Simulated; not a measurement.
# Is CsI (Pm-3m) stable when the ions move?

Wanted: self-consistent phonon frequencies, thermal pressure and a stability verdict for CsI.

Main program and level: unnamed code; DFT PBEsol, scalar-relativistic, plane waves, PAW.

## 1. The starting structure

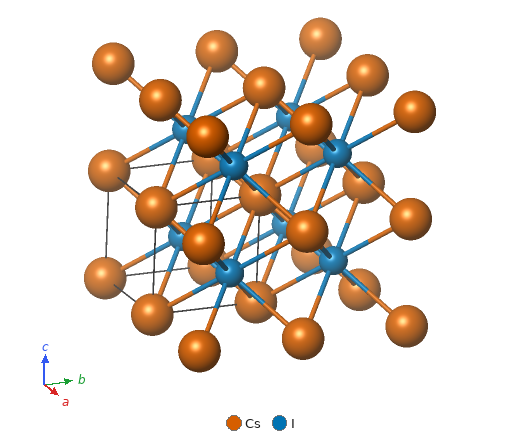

Start, viewed slightly off an axis; caesium orange, iodine blue. 2×2×2 cells are drawn. Some periodic images of atoms are drawn too.

## 2. Probe on a coarse mesh

Before spending time, one coarse run tells the gap and the pressure of the starting cell.

The input, input.yaml:

```yaml
crystal:
  lattice:
    - [4.5667, 0.0, 0.0]
    - [0.0, 4.5667, 0.0]
    - [0.0, 0.0, 4.5667]
  atoms:
    - { symbol: Cs, position: [0.0, 0.0, 0.0] }
    - { symbol: I, position: [0.5, 0.5, 0.5] }
kpoints:
  mp_grid: { grid: [4, 4, 4] }
hamiltonian:
  xc: pbesol
scf:
  occupations: { method: gaussian, width: 0.1 }
output:
  forces: true
  stress: true
  eigenvalues: true
```

Command:

```console
$ dft run input.yaml --threads 18 --pin off --max-ram 92160MiB --backend cuda --events-out ev --progress --plain --runs-dir out --max-vram 78GiB
```

Numbers of over 12 decimals in the logs are rounded to 6 here.

The log of the run:

```text
Engine: dft, aarch64-unknown-linux-gnu
Pseudopotentials: kind: paw
Pseudopotential: Cs, paw, valence charge 9, recommended cutoff 420 eV (normal), Cs.paw
Pseudopotential: I, paw, valence charge 17, recommended cutoff 420 eV (normal), I.paw
Functional definition: PBEsol
  exchange = pbesol_x
  correlation = pbesol_c
device memory: the entry about to start is reckoned to put 0.8 GiB on a device that reports 179.5 GiB free (of which the cap on the GPU budget leaves the run 78.0 GiB)
GPU FFT provider: cuFFT
GPU libraries: cuBLAS 13.8.1, cuFFT 12.4.0, cuSOLVER 12.3.2
GPU matrix products: emulated (plane waves: as basis.precision tells), large ones in fixed point in workspaces of 1.00 GiB
Crystal: 2 atoms, lattice volume = 95.237 Å³
Basis set: ecut = 420 eV, 1863 PW (Γ), exchange–correlation on 64×64×64 points (8 copies of the dense FFT grid, shifted against one another)
Bands: 17, of which v1, the nominal top of the filled ones, is band 13 counted from 1 (12 counted from 0)
Symmetry: 48 space group operations
Space group: Pm-3m (ITA 221), of the structure as read, at distance tolerance 4.6e-5 Å
k-points: 10 of 64
Non-local potential: Cs, projectors of the file, l = 0: 3, l = 1: 2, l = 2: 2, l = 3: 2
Non-local potential: I, projectors of the file, l = 0: 2, l = 1: 2, l = 2: 2, l = 3: 2
PAW form: soft (Blöchl's): semilocal exchange-correlation on the pseudo side does not see the compensation charge
PAW frozen core: Cs, regenerated for the run's functional, and the local potential with it (the file was generated under x = pbe(κ = 0.804, μ = 0.219515), c = pbe(β = 0.066725))
PAW frozen core: I, regenerated for the run's functional, and the local potential with it (the file was generated under x = pbe(κ = 0.804, μ = 0.219515), c = pbe(β = 0.066725))
PAW one-centre angular grid: Cs, 194 points (default); XC on 64 Gauss nodes
PAW one-centre angular grid: I, 590 points (default); XC on 64 Gauss nodes
Initial density: superposition of atomic densities (neutral atoms: chi_scale 0, normalization atom), corrected by the library's trained network
Initial wavefunctions: pseudopotential atomic-orbital guess
GPU buffer pool allocated for 32768 grid points (all kernels)
GPU transforms: local potential and band sums: pruned to the plane-wave sphere, on 32×32×32
Functional: x = pbesol(κ = 0.804, μ = 0.123457), c = pbesol(β = 0.046)
SCF iter   1: F=—  HF=-13021.163623 eV  |F-HF|=—  |Δ(HF+E_count)|=         —  Δρ=1.60e-3  dr2=2.92e-3  ethr=1.77e-3  ⟨swp⟩=7.4  Hψ=969  notcnv=0
preconditioner: auto → Resta (q_TF=auto, 2.197 Å⁻¹)  ε∞=2.7  [insulator: Δε(μ)=3.706 eV  Ē_g=10.765 eV  σ=0.100 eV  W_gap=1.00  n_scr=18 (ndim 8)  ℏωp=14.2 eV  f_vac=0.025  D(μ)=0.00/eV (n_scr^D=0)  ε∞_Penn≈2.7]
SCF iter   2: F=—  HF=-13021.163893 eV  |F-HF|=—  |Δ(HF+E_count)|=   2.70e-4  Δρ=8.27e-4  dr2=6.65e-4  ethr=1.12e-5  ⟨swp⟩=2.7  Hψ=388  notcnv=0
SCF iter   3: F=—  HF=-13021.164339 eV  |F-HF|=—  |Δ(HF+E_count)|=   4.45e-4  Δρ=2.36e-4  dr2=6.14e-5  ethr=2.56e-6  ⟨swp⟩=2.0  Hψ=204  notcnv=0
SCF iter   4: F=—  HF=-13021.164493 eV  |F-HF|=—  |Δ(HF+E_count)|=   1.55e-4  Δρ=3.26e-5  dr2=8.93e-7  ethr=2.36e-7  ⟨swp⟩=2.0  Hψ=240  notcnv=0
iter 5 did not close the SCF: its close was put off for the readings that it lacked (scf_convergence_deferred on its scf_iter line)
SCF iter   5: F=-13021.164495 eV  HF=-13021.164495 eV  |F-HF|=7.07e-8  |Δ(HF+E_count)|=   1.84e-6  Δρ=5.38e-6  dr2=3.03e-8  ethr=3.44e-9  ⟨swp⟩=2.2  Hψ=260  notcnv=0
SCF iter   6: F=-13021.164495 eV  HF=-13021.164495 eV  |F-HF|=9.33e-10  |Δ(HF+E_count)|=   8.07e-8  Δρ=8.84e-7  dr2=9.75e-10  ethr=1.17e-10  ⟨swp⟩=5.0  Hψ=916  notcnv=0
SCF 1 converged in 6 iterations: F = -13021.164495 eV  dr2 = 9.75e-10
  greatest PAW one-centre occupation: 0.999 electrons in one spin orbital (limit 2), on the I atom at site 1 (counted from 0), in its partial waves of l = 2
SCF converged after 6 iterations
Free energy (F): -13021.164495 eV
Harris-Foulkes:  -13021.164495 eV  (|F-HF|=9.33e-10)
Internal energy: -13021.164495 eV  (E = F + TS)
E sigma→0 (E₀):  -13021.164495 eV
Fermi energy:    5.724836 eV
--- Per-component energies (eV) ---
  E_band       = -436.962753
  E_kinetic    = 331.853566
  E_local      = -2450.300281  (includes V_loc(G=0)·N_el)
  E_nonlocal   = -57.108182
  E_hartree    = 1216.876329
  E_xc         = -300.249659
  E_vxc        = -255.109527  (∫ρ·V_xc dr)
  E_paw        = -9720.802491  (= ΣΔE_a)
  E_vpaw       = -440.049866  (= ΣTr[D̂ρ^β])
  E_aug_tail   = 0.000027  (compensation charges beyond the density's cutoff)
  E_ewald      = -2041.990108
  E_core_change = 0.556302  (= ΣΔE_core)
  E_smearing   = -0.000000  (= −TS)
  E_closure    = 0.000000  (closes the sum)
  Σ components = -13021.164495   (vs F -13021.164495, Δ=0.00e0)
--- Forces (eV/Å), atoms counted from 1 ---
  atom   1  Cs     0.00000000    -0.00000000     0.00000000
  atom   2  I      0.00000000     0.00000000     0.00000000
  max |Σ_I F_I| component: 1.01e-25 eV/Å
--- Stress (GPa, compression-positive) ---
       -0.436850       0.000000       0.000000
        0.000000      -0.436850       0.000000
        0.000000       0.000000      -0.436850
  P = ⅓ Tr σ = -0.4368 GPa (-4.368 kbar)
--- Band table (eV; the first three rows and the last of 10) ---
  k-point 0: bands = [... 9 lower, -3.1627, 3.7790, 3.7790, 3.7790, 7.5803, 7.9633, 7.9633, 11.6315]
  k-point 1: bands = [... 9 lower, -3.1301, 2.9048, 3.7035, 3.7035, 8.3292, 8.7192, 9.2238, 11.4928]
  k-point 2: bands = [... 9 lower, -3.0967, 2.2747, 3.6245, 3.6245, 8.9948, 10.2167, 10.4938, 10.5168]
  k-point 9: bands = [... 9 lower, -3.4208, 2.5401, 2.5401, 2.5401, 10.9343, 10.9343, 10.9343, 11.6892]
```

Elapsed: 0.79 s, on 1 × NVIDIA GB200 with 18 threads of Arm Neoverse V2, shared host; peak memory 1.1 GiB.

A gap read on the k-mesh alone can miss the band edges.

Numbers from this step:

| Quantity | Value |
| --- | --- |
| pressure | -0.4368 GPa |
| gap on the k-mesh | 3.714 eV |
| volume per atom | 47.62 Å³/atom |

The start is under -0.44 GPa at this level and looks like an insulator or semiconductor on this mesh.

## 3. Finding the static equilibrium

Phonons are second derivatives about a minimum, so cell and atoms are relaxed first, inside the symmetry of the start.

input.yaml, the sections that differ from step 2:

```yaml
kpoints:
  mp_grid: { grid: [6, 6, 6] }
scf:
  occupations: { method: gaussian, width: 0.02 }
relax:
  adjacent_minimum: "off"
  f_tol: 0.005
  max_steps: 80
  cell: { stress_tol: 0.05 }
# crystal, hamiltonian, output: as in step 2
```

The log of the run:

```text
[...]
Crystal: 2 atoms, lattice volume = 95.237 Å³
Basis set: ecut = 420 eV, 1863 PW (Γ), exchange–correlation on 64×64×64 points (8 copies of the dense FFT grid, shifted against one another)
Bands: 17, of which v1, the nominal top of the filled ones, is band 13 counted from 1 (12 counted from 0)
Symmetry: 48 space group operations
[...]
k-points: 20 of 216
[...]
SCF iter   1: F=—  HF=-13021.167159 eV  |F-HF|=—  |Δ(HF+E_count)|=         —  Δρ=1.47e-3  dr2=2.39e-3  ethr=1.77e-3  ⟨swp⟩=6.8  Hψ=1980  notcnv=0
[...]
SCF iter   2: F=—  HF=-13021.166939 eV  |F-HF|=—  |Δ(HF+E_count)|=   2.19e-4  Δρ=9.47e-4  dr2=1.06e-3  ethr=9.19e-6  ⟨swp⟩=2.4  Hψ=812  notcnv=0
[...]
SCF iter   6: F=-13021.167412 eV  HF=-13021.167412 eV  |F-HF|=1.06e-8  |Δ(HF+E_count)|=   6.04e-7  Δρ=1.92e-6  dr2=5.32e-9  ethr=3.85e-10  ⟨swp⟩=8.2  Hψ=1932  notcnv=0
SCF 1 converged in 6 iterations: F = -13021.167412 eV  dr2 = 5.32e-9
[...]
relax step   1: F+E_penalty+E_count = -13021.16741202 eV  Δ(F+E_penalty+E_count) = +0.000e0 eV  max|allowed force component| = 7.755e-25 eV/Å  Δτ_max = 0.0000 Å  P = -0.455 GPa  Ω = 95.237 Å³  (6 SCF iters, dr2 threshold 1.00e-7 eV, accepted)
[...]
Crystal: 2 atoms, lattice volume = 94.020 Å³
Basis set: ecut = 420 eV, 1839 PW (Γ), exchange–correlation on 64×64×64 points (8 copies of the dense FFT grid, shifted against one another)
[...]
iter 1 solved again at ethr=1.31e-6 eV; its pass at ethr=3.10e-3 eV (dr2=3.41e-4 eV) is discarded
[...]
SCF iter   2: F=—  HF=-13021.170363 eV  |F-HF|=—  |Δ(HF+E_count)|=   1.02e-4  Δρ=1.41e-4  dr2=5.64e-5  ethr=1.31e-6  ⟨swp⟩=2.0  Hψ=406  notcnv=0
[...]
SCF iter   5: F=-13021.170419 eV  HF=-13021.170419 eV  |F-HF|=7.65e-9  |Δ(HF+E_count)|=   1.46e-8  Δρ=2.65e-6  dr2=5.32e-9  ethr=7.69e-10  ⟨swp⟩=6.0  Hψ=1734  notcnv=0
SCF 2 converged in 5 iterations: F = -13021.170419 eV  dr2 = 5.32e-9
relax step   2: F+E_penalty+E_count = -13021.17041949 eV  Δ(F+E_penalty+E_count) = -3.007e-3 eV  max|allowed force component| = 1.120e-25 eV/Å  Δτ_max = 0.0000 Å  P = -0.317 GPa  Ω = 94.020 Å³  energy of the carried Pulay correction = +6.756e-5 eV  (5 SCF iters, dr2 threshold 2.00e-7 eV, accepted)
[...]
Crystal: 2 atoms, lattice volume = 91.327 Å³
[...]
SCF iter   5: F=-13021.173060 eV  HF=-13021.173060 eV  |F-HF|=2.22e-8  |Δ(HF+E_count)|=   9.24e-8  Δρ=3.91e-6  dr2=1.04e-8  ethr=7.69e-10  ⟨swp⟩=7.0  Hψ=1821  notcnv=0
SCF 3 converged in 5 iterations: F = -13021.173060 eV  dr2 = 1.04e-8
relax step   3: F+E_penalty+E_count = -13021.17306030 eV  Δ(F+E_penalty+E_count) = -2.641e-3 eV  max|allowed force component| = 5.385e-26 eV/Å  Δτ_max = 0.0000 Å  P = +0.032 GPa  Ω = 91.327 Å³  energy of the carried Pulay correction = +2.201e-4 eV  (5 SCF iters, dr2 threshold 2.00e-7 eV, accepted)
[...]
SCF iter   1: F=—  HF=-13021.172751 eV  |F-HF|=—  |Δ(HF+E_count)|=         —  Δρ=2.21e-5  dr2=8.43e-8  ethr=5.43e-7  ⟨swp⟩=3.0  Hψ=2874  notcnv=0
eigensolver tolerance schedule: the retry pair's looser diagonalisation over-reported the residual by 1674.91 of it (diagonalisation noise at 0.42 of the residual, at the tolerance the schedule requests for it); recorded, not acted on — ethr = c·dr2/N_el stays at c = 1.0e-1
[...]
SCF iter   2: F=—  HF=-13021.172829 eV  |F-HF|=—  |Δ(HF+E_count)|=   7.74e-5  Δρ=1.08e-5  dr2=2.31e-8  ethr=3.24e-10  ⟨swp⟩=3.0  Hψ=712  notcnv=0
[...]
SCF iter   5: F=-13021.172829 eV  HF=-13021.172829 eV  |F-HF|=9.09e-12  |Δ(HF+E_count)|=  1.78e-10  Δρ=6.73e-8  dr2=4.72e-12  ethr=1.00e-12  ⟨swp⟩=6.5  Hψ=2156  notcnv=0
SCF 4 converged in 5 iterations: F = -13021.172829 eV  dr2 = 4.72e-12
relax step   4: F+E_penalty+E_count = -13021.17282871 eV  Δ(F+E_penalty+E_count) = +2.316e-4 eV  max|allowed force component| = 2.054e-29 eV/Å  Δτ_max = 0.0000 Å  P = +0.032 GPa  Ω = 91.327 Å³  stress off target by 3.25e-2 GPa  SCF on the basis re-selected at this cell (its energy is not comparable with the rows above)  (5 SCF iters)
basis re-selected at this cell: Δ(F+E_penalty+E_count) = +2.316e-4 eV, ΔP = +0.001 GPa vs the last step (what re-selecting the basis moved, of the pressure what is left beyond the Pulay correction that the steps carried, after the strain that the cell walked since its last selection, with what the two solves' SCF thresholds leave and, on support functions, any second-order correction that the steps lacked; it is no m [...]
SCF converged after 5 iterations
Free energy (F): -13021.172829 eV
[...]
Internal energy: -13021.172829 eV  (E = F + TS)
E sigma→0 (E₀):  -13021.172829 eV
Fermi energy:    6.179258 eV
[...]
--- Stress (GPa, compression-positive) ---
        0.032494       0.000000      -0.000000
        0.000000       0.032494       0.000000
       -0.000000       0.000000       0.032494
  P = ⅓ Tr σ = 0.0325 GPa (0.325 kbar)
--- Band table (eV; the first three rows and the last of 20) ---
  k-point 0: bands = [... 9 lower, -2.7174, 4.1737, 4.1737, 4.1737, 8.1062, 8.2805, 8.2805, 12.1103]
  k-point 1: bands = [... 9 lower, -2.6982, 3.6500, 4.1285, 4.1285, 8.4523, 8.6797, 8.9774, 12.0003]
  k-point 2: bands = [... 9 lower, -2.6590, 2.8754, 4.0350, 4.0350, 8.9305, 9.8981, 10.3815, 11.6318]
  k-point 19: bands = [... 9 lower, -3.0066, 2.8188, 2.8188, 2.8188, 11.4603, 11.4603, 11.4603, 12.2780]
--- Relaxed structure (3 steps of the walk, 3 accepted, 1 SCFs on fresh bases) ---
  F+E_penalty+E_count = -13021.17282871 eV   max|allowed force component| = 2.054e-29 eV/Å   (the final SCF, on the basis selected at the relaxed cell)
  cell:  # Å, volume = 91.3267 Å³
    - [4.503317, 0, 0]
    - [0, 4.503317, 0.0]
    - [0, 0.0, 4.503317]
  atoms:
    - { symbol: Cs, position: [0, 0, 0] }
    - { symbol: I, position: [0.5, 0.5, 0.5] }
```

Elapsed: 2.6 s, on 1 × NVIDIA GB200 with 18 threads; peak memory 1.1 GiB.

Step by step:

```csv
step,energy less that of the first step (eV),largest force component (eV/Å),pressure (GPa),volume (Å³)
1,0.0000,0.0000,-0.45,95.24
2,-0.0030,0.0000,-0.32,94.02
3,-0.0056,0.0000,0.03,91.33
4*,-0.0054,0.0000,0.03,91.33
```

Relaxation steps marked * repeat the geometry before them on a plane-wave basis chosen anew for their cell, so energy and pressure can jump there.

Forces are held to the 48 operations that the run works with; a distortion that breaks them can't arise in this run.

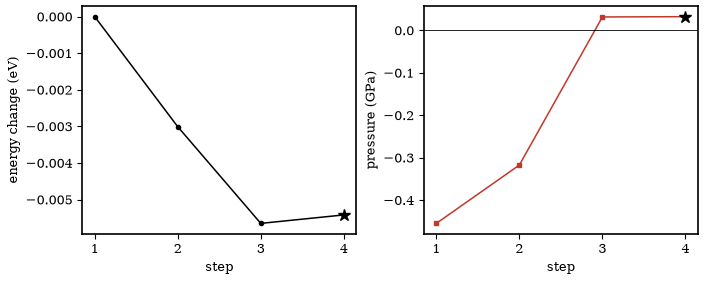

Energy and pressure along the relaxation. Stars mark steps on a basis chosen anew.

| conventional cell, symmetrised | before | after | change |
| --- | --- | --- | --- |
| a (Å) | 4.567 | 4.503 | -1.4 % |
| b (Å) | 4.567 | 4.503 | -1.4 % |
| c (Å) | 4.567 | 4.503 | -1.4 % |
| volume (Å³/atom) | 47.62 | 45.66 | -4.1 % |

Final coordinates:

```
Cs I
1.0
     4.50332    0.00000    0.00000
     0.00000    4.50332    0.00000
     0.00000    0.00000    4.50332
Cs I
1 1
Direct
  0.00000 0.00000 0.00000
  0.50000 0.50000 0.50000
```

This step gave:

| Property | Result |
| --- | --- |
| pressure | 0.03249 GPa |
| gap on the k-mesh | 3.854 eV |
| volume per atom | 45.66 Å³/atom |

The relaxation ends with a pressure of 0.03 GPa.

## 4. Tight relaxation

The thresholds are tightened for a last relaxation ahead of the phonons, and where mesh or smearing change with them the cell follows.

input.yaml, the sections that differ from step 3:

```yaml
crystal:
  lattice:
    - [4.5033174182, 0.0, 0.0]
    - [0.0, 4.5033174182, 0.0]
    - [0.0, 0.0, 4.5033174182]
  atoms:
    - { symbol: Cs, position: [0.0, 0.0, 0.0] }
    - { symbol: I, position: [0.5, 0.5, 0.5] }
scf:
  occupations: { method: fixed }
relax:
  adjacent_minimum: "off"
  f_tol: 0.001
  max_steps: 60
  cell: { stress_tol: 0.01 }
# kpoints, hamiltonian, output: as in step 3
```

The log of the run:

```text
[...]
Crystal: 2 atoms, lattice volume = 91.327 Å³
Basis set: ecut = 420 eV, 1791 PW (Γ), exchange–correlation on 64×64×64 points (8 copies of the dense FFT grid, shifted against one another)
Bands: 17, of which v1, the nominal top of the filled ones, is band 13 counted from 1 (12 counted from 0)
Symmetry: 48 space group operations
[...]
k-point 19: bands = [... 9 lower, -3.0317, 2.8016, 2.8016, 2.8016, 11.4279, 11.4279, 11.4279, 12.2418]
--- Relaxed structure (3 steps of the walk, 3 accepted, 1 SCFs on fresh bases) ---
[...]
cell:  # Å, volume = 91.5569 Å³
    - [4.507099, 0, 0]
    - [0, 4.507099, 0]
    - [0.0, 0, 4.507099]
  atoms:
    - { symbol: Cs, position: [0, 0, 0] }
    - { symbol: I, position: [0.5, 0.5, 0.5] }
[key lines of the parts left out:]
SCF converged after 5 iterations
Free energy (F): -13021.172855 eV
Fermi energy:    4.228309 eV
P = ⅓ Tr σ = 0.0000 GPa (0.000 kbar)
```

Wall time 2.2 s (1 × NVIDIA GB200 with 18 threads); peak memory 1.1 GiB; 4.1 s of CPU time.

Little changed from the start: no atom moved by 0.005 Å and no cell edge by 0.1 %.

Numbers from this step:

| Item | Value |
| --- | --- |
| pressure | 1.50e-5 GPa |
| gap on the k-mesh | 3.845 eV |
| volume per atom | 45.78 Å³/atom |

The residual pressure is 1.5e-5 GPa, small enough for phonons.

## 5. A faulty attempt

This input was changed on purpose, to see how the program answers.

The input, input.yaml:

```yaml
crystal:
  lattice:
    - [4.507098915, 0.0, 0.0]
    - [0.0, 4.507098915, 0.0]
    - [0.0, 0.0, 4.507098915]
  atoms:
    - { symbol: Cs, position: [0.0, 0.0, 0.0] }
    - { symbol: I, position: [0.5, 0.5, 0.5] }
kpoints:
  mp_grid: { grid: [4, 4, 4] }
hamiltonian:
  xc: pbesol
scf:
  occupations: { method: fixed }
  max_iter: 50
output:
  eigenvalues: true
phonons:
  supercell: [2, 2, 2]
  dielectric: false
  self_consistent: { temperatures: [] }
```

The log of the run:

```text
Error: YAML parse error: error: line 21 column 36: phonons.self_consistent.temperatures: must list at least one temperature in K, e.g. [100, 200, 300]
  --> <input>:21:36
   |
19 |   supercell: [2, 2, 2]
20 |   dielectric: false
21 |   self_consistent: { temperatures: [] }
   |                                    ^ phonons.self_consistent.temperatures: must list at least one temperature in K, e.g. [100, 200, 300]
```

Elapsed: 0.02 s, on 18 threads; peak memory 0.018 GiB.

The program refused the input before any cycle.

The program's message: “Error: YAML parse error: error: line 21 column 36: phonons.self_consistent.temperatures: must list at least one temperature in K, e.g. [100, 200, 300]
  --> <input>:21:36
   |
19 |   supercell: [2, 2, …”

The fault put into the input: no temperature.

[end of part 1 of 2]

[Logs are printed without paths, hosts, clocks, repeated set-up lines and the standing remarks that a program may print on its own settings, such as how far it seeks lower states.]

[Hosts, paths, dates, database ids (printed as entryN), source tags and the programs' standing remarks are cut or masked in the printed files.]

[A step with changed settings may run another functional than the one named; its input shows which.]
